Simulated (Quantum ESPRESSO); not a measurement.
# Valence photoemission of 1H-MoTe₂ monolayer: which shell makes which peak

1H-MoTe₂ monolayer, a = 3.560 Å in the plane. Calculated in Quantum ESPRESSO with the LDA functional (a plane-wave cutoff of 544 eV and 12 × 12 × 1 k-points). Each shell's density of states is weighted with its atomic cross section and its angular factor (linearly polarised light, analyser at 30°) and broadened (Gaussian of 0.3 eV, Lorentzian of 0.1 eV growing by 0.05 eV per eV of depth). Atoms further below the surface count less.

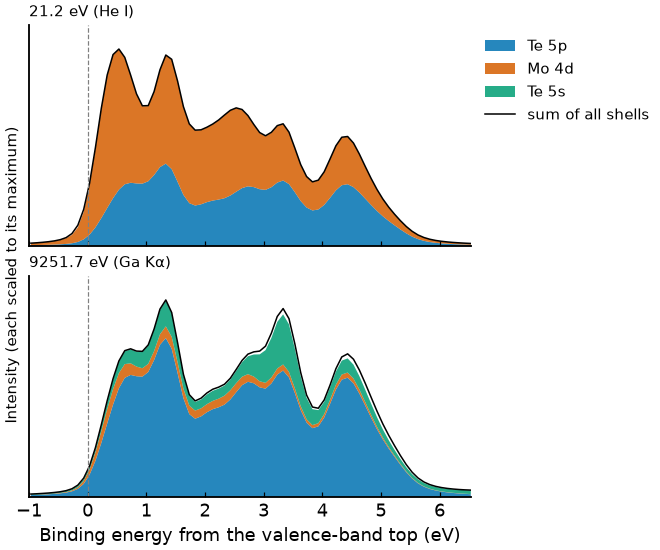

At 21.2 eV the plotted intensity is a mix of Mo 4d (57 %) and Te 5p (43 %). At 9251.7 eV the plotted intensity is mostly Te 5p (78 %) with Te 5s (14 %). The share of Te 5p grows the most on going to the higher photon energy. Between 21.2 and 9251.7 eV the cross section per electron falls by a factor of 3.4 × 10⁶ for Mo 4d and of 140000 for Te 5p. Another strong line lies outside the plot: Te 5s at 10.7 eV (with 9251.7 eV photons).

The levels are Kohn–Sham ones, so measured peaks can lie elsewhere, and satellites and background are missing. Spin–orbit coupling is left out; with Te it would split and shift some states.

Measured cost of this study's runs, whether or not they are used above (LDA, Te2Mo, 3 atoms, k-mesh 12×12×1, cutoff 544.2 eV), all on 4 MPI ranks of Intel Xeon 6975P-C (Granite Rapids), shared host:

| program | run | wall time |
| --- | --- | --- |
| Quantum ESPRESSO's pw.x | SCF | 16 s |
| Quantum ESPRESSO's projwfc.x | projections | 1.5 s |

Each time is that of one step. Some steps read the files of earlier runs, which need not all be listed here.

[This study's Quantum ESPRESSO runs used version 7.5.]
